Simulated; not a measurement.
# Lattice dynamics of PbF2 (Fluorocronite, Fm-3m), part 2 of 2

Aim: the vibrations of PbF2 (Fluorocronite, Fm-3m), their spectra, and whether the structure is stable.

DFT PBE, scalar-relativistic, plane waves, PAW.

So far. Step 3 (Tight relaxation): The forces vanish by symmetry and the pressure is 0.003 GPa, within the tolerances set. The cell now holds 18.01 Å³/atom. The relaxed cell has a = 6.001 Å (conventional setting).

The database entry behind the starting cell differs from later determinations by our own check (0.1 to 0.3 % short, probably kX units), so it need not match the best structure at ambient conditions.

### Step 4. Linear response at the zone centre

The zone centre is the only wavevector solved here; it holds the modes that light can see, as far as symmetry allows. The response to a homogeneous field gives the Born charges and the dielectric tensor.

The input, input.yaml:

```yaml
crystal:
  lattice:
    - [0.0, 3.0003602658, 3.0003602658]
    - [3.0003602658, 0.0, 3.0003602658]
    - [3.0003602658, 3.0003602658, 0.0]
  atoms:
    - { symbol: Pb, position: [0.0, 0.0, 0.0] }
    - { symbol: F, position: [0.25, 0.25, 0.25] }
    - { symbol: F, position: [0.75, 0.75, 0.75] }
kpoints:
  mp_grid: { grid: [6, 6, 6] }
hamiltonian:
  xc: pbe
scf:
  occupations: { method: fixed }
output:
  eigenvalues: true
phonons:
  method: dfpt
  dielectric: true
  rigid_motions: translations
```

On the command line:

```bash
> dft run input.yaml --threads 4 --pin off --max-ram 7168MiB --backend cpu --events-out ev --progress --plain --runs-dir out
```

Numbers of over 12 decimals in the logs are rounded to 6 here.

Output:

```text
[...]
Crystal: 3 atoms, lattice volume = 54.019 Å³
Basis set: ecut = 420 eV, 1067 PW (Γ), exchange–correlation on 60×60×60 points (8 copies of the dense FFT grid, shifted against one another)
Bands: 18, of which v1, the nominal top of the filled ones, is band 14 counted from 1 (13 counted from 0)
Symmetry: 48 space group operations
k-points: 46 of 216 (irreducible under 4 space group operations, time reversal used)
[...]
SCF iter   1: F=—  HF=-13524.712745 eV  |F-HF|=—  |Δ(HF+E_count)|=         —  Δρ=5.01e-4  dr2=6.43e-5  ethr=1.77e-3  ⟨swp⟩=4.9  Hψ=3547  notcnv=0  defer=82
[...]
SCF iter   7: F=-13524.711850 eV  HF=-13524.711850 eV  |F-HF|=5.46e-11  |Δ(HF+E_count)|=   1.58e-9  Δρ=6.42e-7  dr2=8.91e-11  ethr=1.00e-12  ⟨swp⟩=7.1  Hψ=5487  notcnv=0
SCF 1 converged in 7 iterations: F = -13524.711850 eV  dr2 = 8.91e-11
[...]
NSCF: frozen V_eff on 2 k-points
DFPT response loops at Γ: preconditioner auto → none (the input reference at scf.mixing.eps_inf says where Resta's filter doesn't serve); β = 0.50; Broyden in place of MSR1
SCF converged after 7 iterations
Free energy (F): -13524.711850 eV
[...]
Internal energy: -13524.711850 eV  (E = F + TS)
E sigma→0 (E₀):  -13524.711850 eV
Fermi energy:    4.461435 eV
[...]
--- Band table (eV; the first three rows and the last of 46) ---
  k-point 0: bands = [... 10 lower, 2.2253, 2.7114, 2.7114, 2.7114, 11.2064, 11.2064, 11.2064, 15.0185]
  k-point 1: bands = [... 10 lower, 2.1795, 2.6693, 2.6693, 3.2827, 10.4312, 11.4069, 11.4069, 16.3702]
  k-point 2: bands = [... 10 lower, 2.0906, 2.5848, 2.5848, 4.1059, 9.6915, 11.8149, 11.8149, 17.5443]
  k-point 45: bands = [... 10 lower, 2.0345, 2.9810, 3.0349, 4.4562, 10.1541, 10.7963, 12.0438, 14.9577]
--- Phonons (Γ-DFPT): 2 representative perturbations + reference, on 46 of 216 k-points (Σ response iterations 8) ---
  k mesh reduced under 4 symmetry operations, with k and −k counted as one. Each operation leaves every solved perturbation unchanged. A smaller set is not considered because the run solves the response to a homogeneous field
  ASR residual: 3.552e-4 → 0.000e0 eV/Å²; symmetrization residual: 3.343e-7 eV/Å²
  ASR residual per site (eV/Å²): 3.55e-4 2.48e-4 2.48e-4
  Γ frequencies (cm⁻¹): 0.00 0.00 0.00 94.20 94.20 94.20 236.24 236.24 236.24
  ε∞ (high-frequency dielectric tensor):
        3.290378    -0.000000     0.000000
        0.000000     3.290378     0.000000
       -0.000000    -0.000000     3.290378
  ε⁰ (static dielectric tensor: ions relaxed, cell fixed):
       35.387272     0.000000    -0.000000
        0.000000    35.387272     0.000000
       -0.000000     0.000000    35.387272
  ε⁰ − ε∞ (ionic part):
       32.096894     0.000000    -0.000000
        0.000000    32.096894     0.000000
       -0.000000     0.000000    32.096894
  softest optical mode at Γ: 94.20 cm⁻¹; the repairs (sum rule, projections) moved no ω² at Γ by more than (1.89 cm⁻¹)²
  Born effective charges Z* (e; rows j = field, columns β = displacement):
    site 0:
         3.16863   -0.00000   -0.00000
         0.00000    3.16863    0.00000
         0.00000    0.00000    3.16863
    site 1:
        -1.58431   -0.00000    0.00000
         0.00000   -1.58431   -0.00000
         0.00000   -0.00000   -1.58431
    site 2:
        -1.58431    0.00000   -0.00000
        -0.00000   -1.58431    0.00000
         0.00000   -0.00000   -1.58431
  Z* charge neutrality: 4.448e-5 e pre-enforcement
  k-mesh period / interband length: 25.5 Å / 1.22 Å = 20.83 at k = (0.0000, -0.5000, -0.5000), direct gap 4.563 eV — 14 or more, which is no proof of convergence
  optical modes at Γ without the LO–TO term, one row a degenerate level:
      ω (cm⁻¹)  modes    IR ((D/Å)²/amu)
         94.20      3            21.6423
        236.24      3             0.0000
  optical modes at Γ + LO–TO along q̂ = [1.0000, 0.0000, 0.0000]:
      ω (cm⁻¹)  modes    IR ((D/Å)²/amu)
         94.20      2            14.4282
        236.24      3             0.0000
        308.93      1             7.2141
  optical modes at Γ + LO–TO along q̂ = [0.0000, 1.0000, 0.0000]:
      ω (cm⁻¹)  modes    IR ((D/Å)²/amu)
         94.20      2            14.4282
        236.24      3             0.0000
        308.93      1             7.2141
  optical modes at Γ + LO–TO along q̂ = [0.0000, 0.0000, 1.0000]:
      ω (cm⁻¹)  modes    IR ((D/Å)²/amu)
         94.20      2            14.4282
        236.24      3             0.0000
        308.93      1             7.2141
```

The job ended after 6.3 s (4 threads of Arm Neoverse V1, shared host; peak memory 0.51 GiB; 23 s of CPU time).

Numbers from this step:

* sum-rule residual before enforcement: 3.55e-4 eV/Å²
* miss of the charge sum rule: 4.45e-5 e
* point group: m-3m
* highest optical mode at the zone centre (no LO-TO term): 236.2 cm⁻¹
* lowest optical zone-centre mode: 94.2 cm⁻¹
* mean high-frequency dielectric constant: 3.290
* largest Born charge (third of the trace): 3.169 e
* mean static dielectric constant: 35.39
* top of the zone-centre spectrum with the field: 308.9 cm⁻¹

Without the LO-TO term. Patterns of degenerate modes are one choice out of their space. Modes at Γ, with each element's share of the kinetic energy:

| mode | frequency (cm⁻¹) | symmetry | Pb % | F % |
| --- | --- | --- | --- | --- |
| 1 | 0.0 | acoustic | 85 | 15 |
| 2 | 0.0 | acoustic | 85 | 15 |
| 3 | 0.0 | acoustic | 85 | 15 |
| 4 | 94.2 | T1u | 15 | 85 |
| 5 | 94.2 | T1u | 15 | 85 |
| 6 | 94.2 | T1u | 15 | 85 |
| 7 | 236.2 | T2g | 0 | 100 |
| 8 | 236.2 | T2g | 0 | 100 |
| 9 | 236.2 | T2g | 0 | 100 |

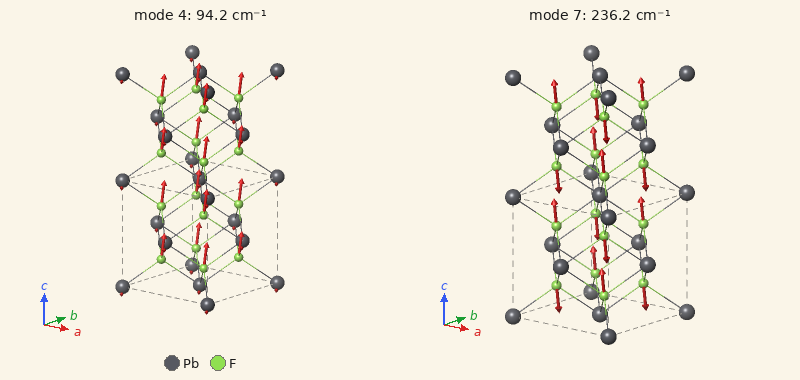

Displacement patterns of modes 4 and 7 at Γ; arrows are exaggerated. 1×1×2 conventional cells are drawn. Some periodic images of atoms are drawn too.

Optical modes at the zone centre, without and with the macroscopic field of the longitudinal modes; each column is sorted by frequency, so a row need not hold one and the same mode. Modes with and without the field, by row:

| rank among optical modes | no field (cm⁻¹) | q along (1, 0, 0) (cm⁻¹) |
| --- | --- | --- |
| 1 | 94.2 | 94.2 |
| 2 | 94.2 | 94.2 |
| 3 | 94.2 | 236.2 |
| 4 | 236.2 | 236.2 |
| 5 | 236.2 | 236.2 |
| 6 | 236.2 | 308.9 |

Born charge (rows field, columns displacement) (e), principal values of the symmetric part by kind of site:

| atom | atoms with these values | low | middle | high | mean |
| --- | --- | --- | --- | --- | --- |
| Pb1 | 1 | 3.17 | 3.17 | 3.17 | 3.17 |
| F2 | 2 | -1.58 | -1.58 | -1.58 | -1.58 |

In full for Pb1:

```
3.17 0.00 0.00
0.00 3.17 0.00
0.00 0.00 3.17
```

High-frequency dielectric tensor:

```
3.29 0.00 0.00
0.00 3.29 0.00
0.00 0.00 3.29
```

Static dielectric tensor (ions relaxed, fixed cell):

```
35.39  0.00  0.00
 0.00 35.39  0.00
 0.00  0.00 35.39
```

Transverse modes. Lines of the infrared spectrum (strongest = 100):

| position (cm⁻¹) | label | relative intensity |
| --- | --- | --- |
| 94 | T1u | 100 |
| 236 | T2g | 0.0 |

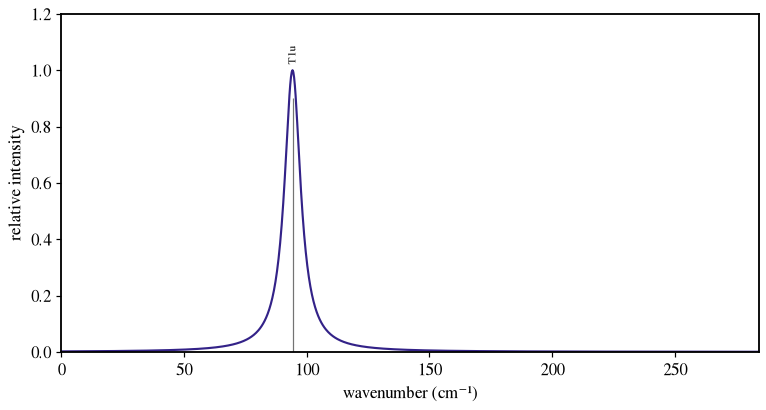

The infrared spectrum, broadened with Lorentzians of width 8 cm⁻¹; bars mark the lines.

Before it was imposed, the acoustic sum rule was missed by 3.6e-4 eV/Å² and the charge sum rule by 4.4e-5 e. Small misses are needed for a sound result but don't prove that mesh and cutoff are converged. The lowest optical mode is real, 94.2 cm⁻¹.

### Step 5. Outcome

- space group after relaxation (within 0.01 Å): Fm-3m
- volume per atom: 18.0 Å³
- gap on the k-mesh: 4.43 eV
- highest optical mode at the zone centre (no LO-TO term): 236 cm⁻¹
- top of the zone-centre spectrum with the field: 309 cm⁻¹
- lowest optical zone-centre mode: 94.2 cm⁻¹
- mean high-frequency dielectric constant: 3.29
- mean static dielectric constant: 35.4
- largest Born charge (third of the trace): 3.17 e
- imaginary modes at Γ (the only wavevector solved): none

The structure is stable against zone-centre distortions, since no mode there is imaginary; other wavevectors were not solved, so zone-boundary instabilities are untested. Without the field, the optical modes at Γ span 94 to 236 cm⁻¹. No dispersion was computed. The highest mode in this list at Γ, 236.2 cm⁻¹, is mostly motion of F (100 % of the kinetic energy). With the macroscopic field of the longitudinal modes the top of the zone-centre spectrum lies at 309 cm⁻¹, against 236 cm⁻¹ without it. Lattice motion raises the mean dielectric constant from 3.290 to 35.39. The strongest infrared line is at 94 cm⁻¹. Spin-orbit coupling is left out, which can matter for the heavy elements here. These are harmonic frequencies at zero temperature: anharmonic shifts, linewidths and thermal expansion are left out.

[Logs are printed without paths, hosts, clocks, repeated set-up lines and the standing remarks that a program may print on its own settings, such as how far it seeks lower states.]

[Hosts, paths, dates, database ids (printed as entryN), source tags and the programs' standing remarks are cut or masked in the printed files.]
